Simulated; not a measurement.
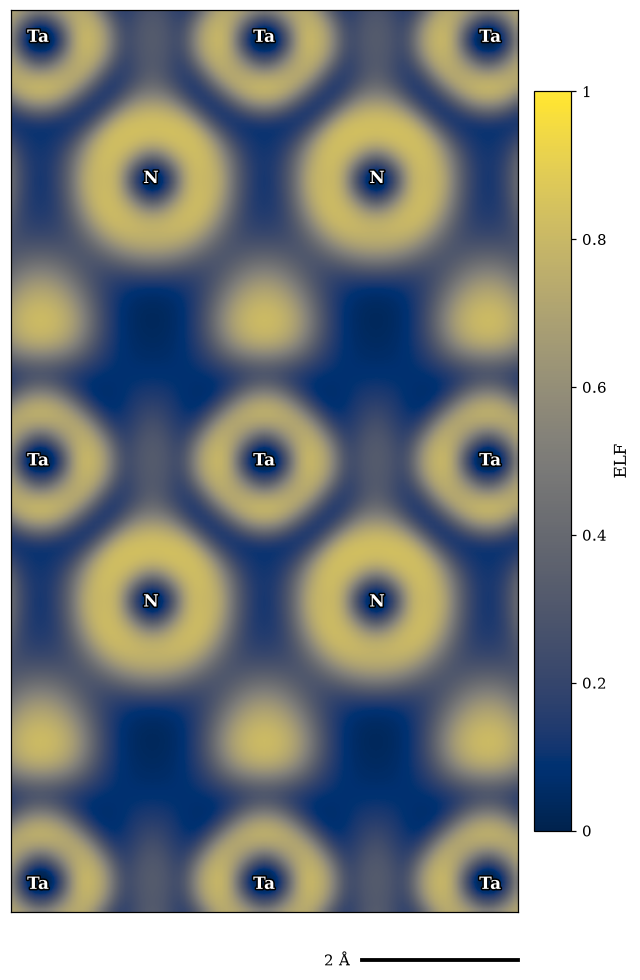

The picture shows: TaN. Electron localisation function on the (110) plane of the conventional cell.

Space group P-6m2; computed pressure about −37 GPa in this cell.

All numbers below come from an electronic-structure code, DFT PBEsol, scalar-relativistic, plane waves, PAW.

In a PAW calculation such maps are meaningful between the atoms, not at the nuclei.

Describe what can be read from this map.

Answer.
- The section cuts through Ta and N sites.
- Ta–N (2.32 Å): the ELF peaks at about 0.85 in the valence shell of N, 0.7 Å from its nucleus, and is about 0.20 at the midpoint (no shared electron pair shows on this line).
- Ta–Ta (2.90 Å): the ELF is about 0.30 at the midpoint.
- The ELF has a maximum of about 0.80 in the space between the atoms, on no atom or two-centre bond.
- The features right at Ta lie inside the PAW spheres, where the map follows smoothed inner orbitals and isn't to be read closely.

Run time: the PBEsol single point behind this (2 atoms in its input) took 6.5 s (wall time) on one thread of AMD EPYC 9R45 (Zen 5), with a peak memory of 0.57 GiB. The host was shared, and the program was a development build.
